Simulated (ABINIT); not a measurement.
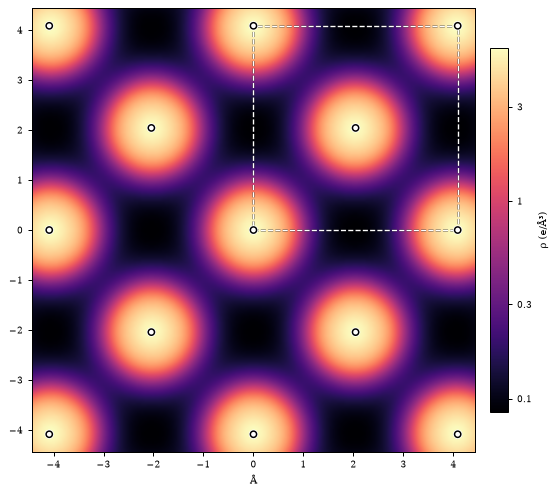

*Ag. Valence electron density on the (100) plane of the conventional cell. Circles mark the nuclei in the plane (Ag).*

Space group Fm-3m.

All numbers below come from ABINIT Kohn-Sham DFT of a periodic cell, rSCAN, DFT+U, JTH PAW PBE v2.0 in ABINIT 10.8.3.

The density is the valence pseudo-density of a PAW calculation; it isn't the true density close to the nuclei.

```
Ag
1.0
     4.08550    0.00000    0.00000
     0.00000    4.08550    0.00000
     0.00000    0.00000    4.08550
Ag
4
Cartesian
  0.0000 0.0000 0.0000
  2.0427 2.0427 0.0000
  2.0427 0.0000 2.0427
  0.0000 2.0427 2.0427
```

Read the bonding off the picture.

Answer. Atoms in the plane: Ag.
Ag–Ag (2.89 Å): the density is about 0.2 e/Å³ at the midpoint.
Between the atoms the lowest density in this plane is 0.09 e/Å³.

Time and hardware: the ABINIT run behind this took 6.9 min of wall time on one thread of Arm Neoverse V2. Launch command: `abinit run.abi > log 2>&1`. The host was shared with other jobs.
